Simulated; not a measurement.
# GaP (F-43m) under uniaxial strain along [001]

Wanted: the shifts of the zone-centre modes of GaP (F-43m) with strain.

Main program and level: unnamed code; DFT PBE, scalar-relativistic, plane waves, PAW; PAW set soft_1.

**1. The starting structure**

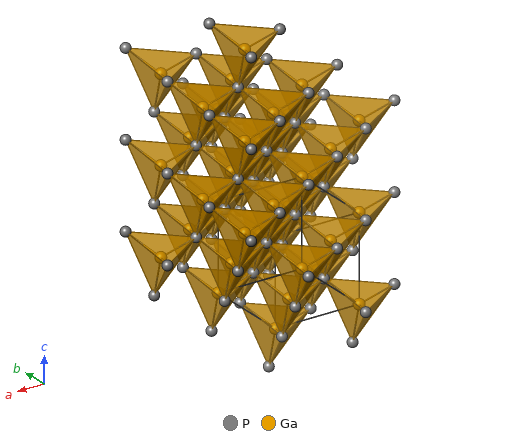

The cell as given, from a free direction (phosphorus grey, gallium orange). 1×2×2 cells are drawn. This picture shows the conventional cell, with its axes. Some periodic images of atoms are drawn too.

Structure file:

```cif
data_structure
_symmetry_space_group_name_H-M 'F-43m'
_symmetry_Int_Tables_number 216
_cell_length_a 5.4505
_cell_length_b 5.4505
_cell_length_c 5.4505
_cell_angle_alpha 90.000
_cell_angle_beta 90.000
_cell_angle_gamma 90.000
_cell_volume 161.92
loop_
_atom_site_label
_atom_site_type_symbol
_atom_site_symmetry_multiplicity
_atom_site_Wyckoff_symbol
_atom_site_fract_x
_atom_site_fract_y
_atom_site_fract_z
_atom_site_occupancy
P1 P 4 c 0.25000 0.25000 0.25000 1
Ga1 Ga 4 a 0.00000 0.00000 0.00000 1
```

**2. Bringing the structure to rest**

Harmonic phonons are second derivatives at a point where the forces vanish, and they are wanted at zero stress, so atoms and cell are relaxed first.

input.yaml reads:

```yaml
crystal:
  lattice:
    - [0.0, 2.72525, 2.72525]
    - [2.72525, 0.0, 2.72525]
    - [2.72525, 2.72525, 0.0]
  atoms:
    - { symbol: P, position: [0.75, 0.75, 0.75] }
    - { symbol: Ga, position: [0.0, 0.0, 0.0] }
kpoints:
  mp_grid: { grid: [8, 8, 8] }
hamiltonian:
  xc: pbe
  pseudopotentials: { kind: paw, paw: { folder: soft_1 } }
scf:
  occupations: { method: gaussian, width: 0.02 }
output:
  forces: true
  stress: true
  eigenvalues: true
  write_density: true
  write_potential: true
  elf: true
  volumetric_format: npy
relax:
  adjacent_minimum: "off"
  f_tol: 0.005
  max_steps: 80
  cell: { stress_tol: 0.05 }
```

The run is started by

```
dft run input.yaml --threads 4 --pin off --max-ram 10240MiB --backend cpu --events-out ev --progress --plain --runs-dir out
```

Numbers of over 12 decimals in the logs are rounded to 6 here.

Output:

```text
Engine: dft, aarch64-unknown-linux-gnu
Pseudopotentials: kind: paw
Pseudopotential: P, paw, valence charge 5, recommended cutoff 420 eV (normal), soft_1/P.paw
Pseudopotential: Ga, paw, valence charge 13, recommended cutoff 420 eV (normal), soft_1/Ga.paw
Functional definition: PBE
  parameter kappa = 0.804
  parameter beta = 0.066725
  exchange = pbe_x(kappa = kappa, mu = beta*pi^2/3)
  correlation = pbe_c(beta = beta)
Crystal: 2 atoms, lattice volume = 40.481 Å³
Basis set: ecut = 420 eV, 749 PW (Γ), exchange–correlation on 54×54×54 points (8 copies of the dense FFT grid, shifted against one another)
Bands: 13, of which v1, the nominal top of the filled ones, is band 9 counted from 1 (8 counted from 0)
Symmetry: 24 space group operations
Space group: F-43m (ITA 216), of the structure as read, at distance tolerance 3.4e-5 Å
k-points: 29 of 512 (time reversal used)
Non-local potential: P, projectors of the file, l = 0: 2, l = 1: 2, l = 2: 1
Non-local potential: Ga, projectors of the file, l = 0: 2, l = 1: 2, l = 2: 3, l = 3: 1
PAW form: soft (Blöchl's): semilocal exchange-correlation on the pseudo side does not see the compensation charge
PAW one-centre angular grid: P, 110 points (default); XC on 64 Gauss nodes
PAW one-centre angular grid: Ga, 590 points (default); XC on 64 Gauss nodes
Initial density: superposition of atomic densities (chi_scale 0.1, normalization cell, long waves kept (reshape's long-wave potential 0.00 eV rms))
Initial wavefunctions: pseudopotential atomic-orbital guess
Functional: x = pbe(κ = 0.804, μ = 0.219515), c = pbe(β = 0.066725)
SCF iter   1: F=—  HF=-4539.700814 eV  |F-HF|=—  |Δ(HF+E_count)|=         —  Δρ=4.64e-2  dr2=7.02e-1  ethr=3.10e-3  ⟨swp⟩=6.3  Hψ=2614  notcnv=0
preconditioner: auto → none  [insulator: Δε(μ)=1.933 eV  Ē_g=15.339 eV  σ=0.020 eV  W_gap=1.00  n_scr=14 (ndim 8)  ℏωp=24.8 eV  f_vac=0.000  D(μ)=0.00/eV (n_scr^D=0)  ε∞_Penn≈3.6]
SCF iter   2: F=—  HF=-4539.559817 eV  |F-HF|=—  |Δ(HF+E_count)|=   1.41e-1  Δρ=2.17e-2  dr2=1.03e-1  ethr=3.10e-3  ⟨swp⟩=2.2  Hψ=763  notcnv=0
SCF iter   3: F=—  HF=-4539.556476 eV  |F-HF|=—  |Δ(HF+E_count)|=   3.34e-3  Δρ=5.67e-3  dr2=1.24e-2  ethr=5.70e-4  ⟨swp⟩=3.0  Hψ=755  notcnv=0
SCF iter   4: F=—  HF=-4539.553279 eV  |F-HF|=—  |Δ(HF+E_count)|=   3.20e-3  Δρ=2.21e-3  dr2=8.03e-4  ethr=6.91e-5  ⟨swp⟩=2.7  Hψ=782  notcnv=0
SCF iter   5: F=—  HF=-4539.552873 eV  |F-HF|=—  |Δ(HF+E_count)|=   4.06e-4  Δρ=4.58e-4  dr2=3.42e-5  ethr=4.46e-6  ⟨swp⟩=2.0  Hψ=748  notcnv=0
SCF iter   6: F=—  HF=-4539.552887 eV  |F-HF|=—  |Δ(HF+E_count)|=   1.42e-5  Δρ=4.03e-5  dr2=2.95e-7  ethr=1.90e-7  ⟨swp⟩=2.7  Hψ=605  notcnv=0
SCF iter   7: F=-4539.552887 eV  HF=-4539.552887 eV  |F-HF|=1.67e-8  |Δ(HF+E_count)|=   8.55e-8  Δρ=5.34e-6  dr2=8.82e-9  ethr=5.56e-10  ⟨swp⟩=11.0  Hψ=3000  notcnv=0
SCF 1 converged in 7 iterations: F = -4539.552887 eV  dr2 = 8.82e-9
  greatest PAW one-centre occupation: 0.994 electrons in one spin orbital (limit 2), on the Ga atom at site 1 (counted from 0), in its partial waves of l = 2
relax step   1: F+E_penalty+E_count = -4539.55288699 eV  Δ(F+E_penalty+E_count) = +0.000e0 eV  max|allowed force component| = 1.399e-16 eV/Å  Δτ_max = 0.0000 Å  P = +2.528 GPa  Ω = 40.481 Å³  (7 SCF iters, dr2 threshold 1.00e-7 eV, accepted)
Crystal: 2 atoms, lattice volume = 41.340 Å³
Basis set: ecut = 420 eV, 869 PW (Γ), exchange–correlation on 54×54×54 points (8 copies of the dense FFT grid, shifted against one another)
Initial density: handed on by an earlier stage of this run
Initial wavefunctions: those handed on with the density
iter 1 solved again at ethr=3.11e-6 eV; its pass at ethr=3.10e-3 eV (dr2=5.59e-4 eV) is discarded
SCF iter   1: F=—  HF=-4539.561560 eV  |F-HF|=—  |Δ(HF+E_count)|=         —  Δρ=1.05e-3  dr2=6.25e-4  ethr=3.11e-6  ⟨swp⟩=2.0  Hψ=2832  notcnv=0
preconditioner: auto → none  [insulator: Δε(μ)=1.604 eV  Ē_g=15.413 eV  σ=0.020 eV  W_gap=1.00  n_scr=14 (ndim 8)  ℏωp=24.5 eV  f_vac=0.013  D(μ)=0.00/eV (n_scr^D=0)  ε∞_Penn≈3.5]
SCF iter   2: F=—  HF=-4539.561460 eV  |F-HF|=—  |Δ(HF+E_count)|=   1.00e-4  Δρ=4.11e-4  dr2=7.23e-5  ethr=3.11e-6  ⟨swp⟩=2.0  Hψ=476  notcnv=0
SCF iter   3: F=—  HF=-4539.561467 eV  |F-HF|=—  |Δ(HF+E_count)|=   6.93e-6  Δρ=1.28e-4  dr2=6.97e-6  ethr=4.02e-7  ⟨swp⟩=2.6  Hψ=568  notcnv=0
SCF iter   4: F=—  HF=-4539.561469 eV  |F-HF|=—  |Δ(HF+E_count)|=   2.41e-6  Δρ=4.34e-5  dr2=5.23e-7  ethr=3.87e-8  ⟨swp⟩=2.0  Hψ=638  notcnv=0
SCF iter   5: F=-4539.561469 eV  HF=-4539.561469 eV  |F-HF|=8.36e-8  |Δ(HF+E_count)|=   6.78e-8  Δρ=1.50e-5  dr2=6.29e-8  ethr=1.11e-9  ⟨swp⟩=11.5  Hψ=3196  notcnv=0
SCF 2 converged in 5 iterations: F = -4539.561469 eV  dr2 = 6.29e-8
relax step   2: F+E_penalty+E_count = -4539.56146938 eV  Δ(F+E_penalty+E_count) = -8.582e-3 eV  max|allowed force component| = 5.378e-17 eV/Å  Δτ_max = 0.0000 Å  P = +0.760 GPa  Ω = 41.340 Å³  energy of the carried Pulay correction = -1.458e-4 eV  (5 SCF iters, dr2 threshold 2.00e-7 eV, accepted)
Crystal: 2 atoms, lattice volume = 41.721 Å³
iter 1 solved again at ethr=5.87e-7 eV; its pass at ethr=3.10e-3 eV (dr2=1.06e-4 eV) is discarded
SCF iter   1: F=—  HF=-4539.562367 eV  |F-HF|=—  |Δ(HF+E_count)|=         —  Δρ=4.53e-4  dr2=1.17e-4  ethr=5.87e-7  ⟨swp⟩=2.7  Hψ=2758  notcnv=0
preconditioner: auto → none  [insulator: Δε(μ)=1.581 eV  Ē_g=15.376 eV  σ=0.020 eV  W_gap=1.00  n_scr=14 (ndim 8)  ℏωp=24.4 eV  f_vac=0.011  D(μ)=0.00/eV (n_scr^D=0)  ε∞_Penn≈3.5]
SCF iter   2: F=—  HF=-4539.562345 eV  |F-HF|=—  |Δ(HF+E_count)|=   2.20e-5  Δρ=1.80e-4  dr2=1.39e-5  ethr=5.87e-7  ⟨swp⟩=2.0  Hψ=476  notcnv=0
SCF iter   3: F=—  HF=-4539.562348 eV  |F-HF|=—  |Δ(HF+E_count)|=   3.20e-6  Δρ=5.51e-5  dr2=1.33e-6  ethr=7.73e-8  ⟨swp⟩=2.4  Hψ=533  notcnv=0
SCF iter   4: F=-4539.562348 eV  HF=-4539.562349 eV  |F-HF|=9.69e-8  |Δ(HF+E_count)|=   6.20e-7  Δρ=1.75e-5  dr2=8.69e-8  ethr=1.11e-9  ⟨swp⟩=12.1  Hψ=3270  notcnv=0
SCF 3 converged in 4 iterations: F = -4539.562348 eV  dr2 = 8.69e-8
relax step   3: F+E_penalty+E_count = -4539.56234841 eV  Δ(F+E_penalty+E_count) = -8.790e-4 eV  max|allowed force component| = 4.510e-17 eV/Å  Δτ_max = 0.0000 Å  P = +0.039 GPa  Ω = 41.721 Å³  energy of the carried Pulay correction = -2.094e-4 eV  (4 SCF iters, dr2 threshold 2.00e-7 eV, accepted)
Initial wavefunctions: pseudopotential atomic-orbital guess (no wavefunctions were taken with the density)
iter 1 solved again at ethr=1.24e-6 eV; its pass at ethr=3.10e-3 eV (dr2=2.24e-4 eV) is discarded
SCF iter   1: F=—  HF=-4539.561802 eV  |F-HF|=—  |Δ(HF+E_count)|=         —  Δρ=2.83e-4  dr2=7.97e-7  ethr=1.24e-6  ⟨swp⟩=2.8  Hψ=3583  notcnv=0
eigensolver tolerance schedule: the retry pair's looser diagonalisation over-reported the residual by 279.95 of it (diagonalisation noise at 0.13 of the residual, at the tolerance the schedule requests for it); recorded, not acted on — ethr = c·dr2/N_el stays at c = 1.0e-1
preconditioner: auto → none  [insulator: Δε(μ)=1.582 eV  Ē_g=15.378 eV  σ=0.020 eV  W_gap=1.00  n_scr=14 (ndim 8)  ℏωp=24.4 eV  f_vac=0.011  D(μ)=0.00/eV (n_scr^D=0)  ε∞_Penn≈3.5]
SCF iter   2: F=—  HF=-4539.562372 eV  |F-HF|=—  |Δ(HF+E_count)|=   5.70e-4  Δρ=1.46e-4  dr2=4.53e-7  ethr=4.43e-9  ⟨swp⟩=2.5  Hψ=658  notcnv=0
SCF iter   3: F=—  HF=-4539.562530 eV  |F-HF|=—  |Δ(HF+E_count)|=   1.58e-4  Δρ=5.25e-5  dr2=5.39e-8  ethr=2.52e-9  ⟨swp⟩=2.0  Hψ=617  notcnv=0
SCF iter   4: F=—  HF=-4539.562554 eV  |F-HF|=—  |Δ(HF+E_count)|=   2.42e-5  Δρ=3.29e-6  dr2=1.28e-9  ethr=2.99e-10  ⟨swp⟩=2.0  Hψ=638  notcnv=0
SCF iter   5: F=—  HF=-4539.562554 eV  |F-HF|=—  |Δ(HF+E_count)|=   6.85e-8  Δρ=4.48e-7  dr2=6.80e-11  ethr=7.14e-12  ⟨swp⟩=2.0  Hψ=630  notcnv=0
SCF iter   6: F=-4539.562554 eV  HF=-4539.562554 eV  |F-HF|=1.23e-10  |Δ(HF+E_count)|=  1.24e-10  Δρ=1.80e-7  dr2=9.47e-12  ethr=1.00e-12  ⟨swp⟩=7.2  Hψ=1860  notcnv=0
SCF 4 converged in 6 iterations: F = -4539.562554 eV  dr2 = 9.47e-12
relax step   4: F+E_penalty+E_count = -4539.56255431 eV  Δ(F+E_penalty+E_count) = -2.059e-4 eV  max|allowed force component| = 6.303e-17 eV/Å  Δτ_max = 0.0000 Å  P = +0.039 GPa  Ω = 41.721 Å³  stress off target by 3.93e-2 GPa  SCF on the basis re-selected at this cell (its energy is not comparable with the rows above)  (6 SCF iters)
basis re-selected at this cell: Δ(F+E_penalty+E_count) = -2.059e-4 eV, ΔP = +0.000 GPa vs the last step (what re-selecting the basis moved, of the pressure what is left beyond the Pulay correction that the steps carried, after the strain that the cell walked since its last selection, with what the two solves' SCF thresholds leave and, on support functions, any second-order correction that the steps lacked; it is no m [...]
SCF converged after 6 iterations
Free energy (F): -4539.562554 eV
Harris-Foulkes:  -4539.562554 eV  (|F-HF|=1.23e-10)
Internal energy: -4539.562554 eV  (E = F + TS)
E sigma→0 (E₀):  -4539.562554 eV
Fermi energy:    7.489109 eV
--- Per-component energies (eV) ---
  E_band       = -63.934520
  E_kinetic    = 179.906204
  E_local      = -1695.860175  (includes V_loc(G=0)·N_el)
  E_nonlocal   = -60.228231
  E_hartree    = 1022.272569
  E_xc         = -135.916168
  E_vxc        = -116.597841  (∫ρ·V_xc dr)
  E_paw        = -2550.224697  (= ΣΔE_a)
  E_vpaw       = -415.699399  (= ΣTr[D̂ρ^β])
  E_aug_tail   = -0.000248  (compensation charges beyond the density's cutoff)
  E_ewald      = -1299.511809
  E_smearing   = -0.000000  (= −TS)
  E_closure    = 0.000000  (closes the sum)
  Σ components = -4539.562554   (vs F -4539.562554, Δ=0.00e0)
--- Forces (eV/Å), atoms counted from 1 ---
  atom   1  P      0.00000000    -0.00000000    -0.00000000
  atom   2  Ga    -0.00000000    -0.00000000    -0.00000000
  max |Σ_I F_I| component: 1.14e-16 eV/Å
--- Stress (GPa, compression-positive) ---
        0.039301       0.000000       0.000000
        0.000000       0.039301       0.000000
        0.000000       0.000000       0.039301
  P = ⅓ Tr σ = 0.0393 GPa (0.393 kbar)
--- Band table (eV; the first three rows and the last of 29) ---
  k-point 0: bands = [... 5 lower, -5.5706, 6.6981, 6.6981, 6.6981, 8.2799, 10.5906, 10.5906, 10.5906]
  k-point 1: bands = [... 5 lower, -5.3760, 5.0737, 6.4793, 6.4793, 8.9831, 10.9267, 10.9267, 11.1017]
  k-point 2: bands = [... 5 lower, -4.8252, 2.8889, 6.0637, 6.0637, 8.7509, 11.4228, 11.4228, 12.8929]
  k-point 28: bands = [... 5 lower, -2.6606, 0.2806, 3.2642, 3.4218, 11.3924, 11.4301, 12.7121, 12.8497]
--- Relaxed structure (3 steps of the walk, 3 accepted, 1 SCFs on fresh bases) ---
  F+E_penalty+E_count = -4539.56255431 eV   max|allowed force component| = 6.303e-17 eV/Å   (the final SCF, on the basis selected at the relaxed cell)
  cell:  # Å, volume = 41.7206 Å³
    - [0, 2.752792, 2.752792]
    - [2.752792, 0, 2.752792]
    - [2.752792, 2.752792, 0]
  atoms:
    - { symbol: P, position: [0.750000, 0.750000, 0.750000] }
    - { symbol: Ga, position: [0, 0, 0] }
```

The job ended after 2.5 s (4 threads of Arm Neoverse V1, shared host; peak memory 0.33 GiB).

Step by step:

```tsv
step	energy less that of the first step (eV)	largest force component (eV/Å)	pressure (GPa)	volume (Å³)
1	0.0000	0.0000	2.53	40.48
2	-0.0086	0.0000	0.76	41.34
3	-0.0095	0.0000	0.04	41.72
4*	-0.0097	0.0000	0.04	41.72
```

Relaxation steps marked * repeat the geometry before them on a plane-wave basis chosen anew for their cell, so energy and pressure can jump there.

Forces are held to the 24 operations that the run works with; a distortion that breaks them can't arise in this run.

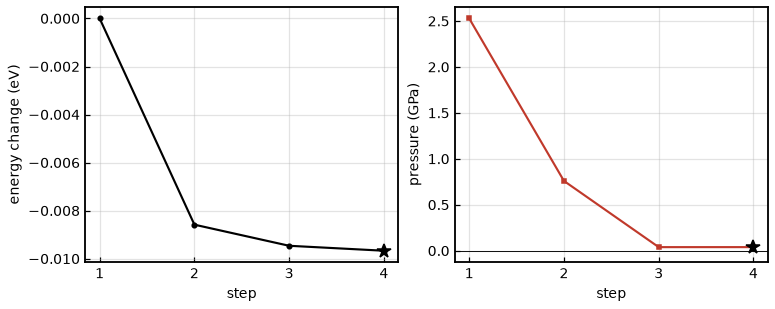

Energy and pressure along the relaxation. Stars mark steps on a basis chosen anew.

```tsv
conventional cell, symmetrised	before	after	change
a (Å)	5.451	5.506	+1.0 %
b (Å)	5.451	5.506	+1.0 %
c (Å)	5.451	5.506	+1.0 %
volume (Å³/atom)	20.24	20.86	+3.1 %
```

The relaxed structure:

```xyz
2
Lattice="0.0000 2.7528 2.7528 2.7528 0.0000 2.7528 2.7528 2.7528 0.0000" Properties=species:S:1:pos:R:3 pbc="T T T"
P     4.1292    4.1292    4.1292
Ga    0.0000    0.0000    0.0000
```

Numbers from this step:

| Property | Result |
| --- | --- |
| pressure | 0.03930 GPa |
| gap on the k-mesh | 1.582 eV |
| volume per atom | 20.86 Å³ |

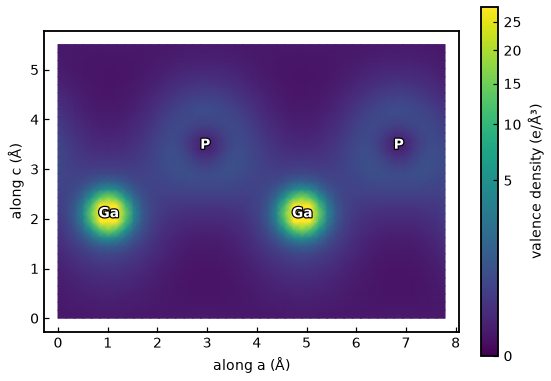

Valence density in the ac plane of a cell with a along [110], b along [-110] and c along [001] of the cube at fractional y = 0.000, with atoms of P and Ga within 0.2 Å of it. It is the smooth field of the valence electrons, not physical close to the nuclei. The map starts off the cell's origin, so that atoms lie inside it. The colour scale is stretched toward low values.

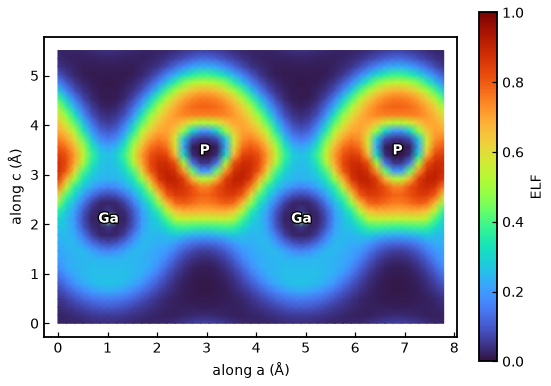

ELF in the ac plane of a cell with a along [110], b along [-110] and c along [001] of the cube at fractional y = 0.000, with atoms of P and Ga within 0.2 Å of it. It is the smooth field of the valence electrons, not physical close to the nuclei. The map starts off the cell's origin, so that atoms lie inside it.

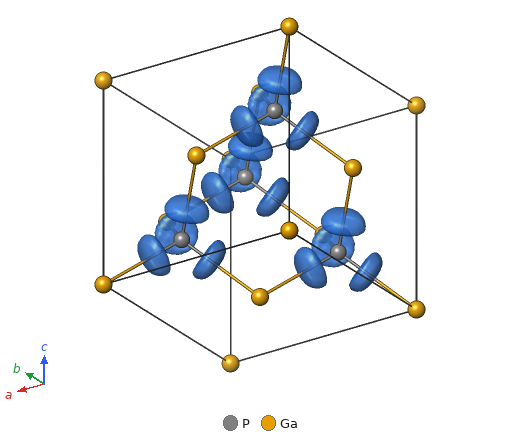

Surface of ELF = 0.83. Bonds to atoms that aren't drawn are left out.

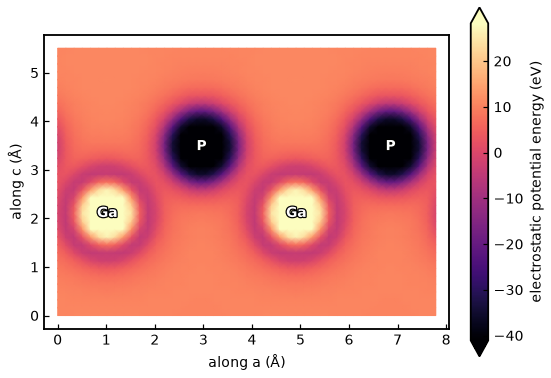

Electrostatic potential energy in the ac plane of a cell with a along [110], b along [-110] and c along [001] of the cube at fractional y = 0.000, with atoms of P and Ga within 0.2 Å of it. With pseudopotentials it is smooth inside the atoms' cores, unlike the true potential. The map starts off the cell's origin, so that atoms lie inside it.

In this step the volume went from 20.24 to 20.86 Å³/atom.

**3. Tight relaxation**

A first tight relaxation and response on 8×8×8 k points, not shown, drew a warning on the mesh, so the tight relaxation is repeated on 12×12×12 points.

input.yaml reads:

```yaml
crystal:
  lattice:
    - [0.0, 2.7532599356, 2.7532599356]
    - [2.7532599356, 0.0, 2.7532599356]
    - [2.7532599356, 2.7532599356, 0.0]
  atoms:
    - { symbol: P, position: [0.75, 0.75, 0.75] }
    - { symbol: Ga, position: [0.0, 0.0, 0.0] }
kpoints:
  mp_grid: { grid: [12, 12, 12] }
hamiltonian:
  xc: pbe
  pseudopotentials: { kind: paw, paw: { folder: soft_1 } }
scf:
  occupations: { method: fixed }
output:
  forces: true
  stress: true
  eigenvalues: true
relax:
  adjacent_minimum: "off"
  f_tol: 0.001
  max_steps: 60
  cell: { stress_tol: 0.01 }
```

Output:

```text
[...]
Crystal: 2 atoms, lattice volume = 41.742 Å³
Basis set: ecut = 420 eV, 869 PW (Γ), exchange–correlation on 54×54×54 points (8 copies of the dense FFT grid, shifted against one another)
Bands: 13, of which v1, the nominal top of the filled ones, is band 9 counted from 1 (8 counted from 0)
Symmetry: 24 space group operations
[...]
k-points: 72 of 1728 (time reversal used)
[...]
k-point 71: bands = [... 5 lower, -2.6672, 0.2760, 3.2593, 3.4170, 11.3851, 11.4205, 12.7038, 12.8426]
--- Relaxed structure (1 steps of the walk, 1 accepted, 1 SCFs on fresh bases) ---
[...]
cell:  # Å, volume = 41.7418 Å³
    - [0.0, 2.7532599356, 2.7532599356]
    - [2.7532599356, 0.0, 2.7532599356]
    - [2.7532599356, 2.7532599356, 0.0]
  atoms:
    - { symbol: P, position: [0.750000, 0.750000, 0.750000] }
    - { symbol: Ga, position: [0.0, 0.0, 0.0] }
[key lines of the parts left out:]
SCF converged after 7 iterations
Free energy (F): -4539.564940 eV
Fermi energy:    6.690326 eV
P = ⅓ Tr σ = 0.0065 GPa (0.065 kbar)
```

Wall time 2.8 s (4 threads); peak memory 0.36 GiB; 10 s of CPU time.

Little changed from the start: no atom moved by 0.005 Å and no cell edge by 0.1 %.

Numbers from this step:

- pressure: 0.006546 GPa
- gap on the k-mesh: 1.578 eV
- volume per atom: 20.87 Å³

The forces vanish by symmetry and the pressure is 0.007 GPa, within the tolerances set. The cell now holds 20.87 Å³/atom.

(Part 1 of 3 ends here.)

[Logs are printed without paths, hosts, clocks, repeated set-up lines and the standing remarks that a program may print on its own settings, such as how far it seeks lower states.]

[Hosts, paths, dates, database ids (printed as entryN), source tags and the programs' standing remarks are cut or masked in the printed files.]
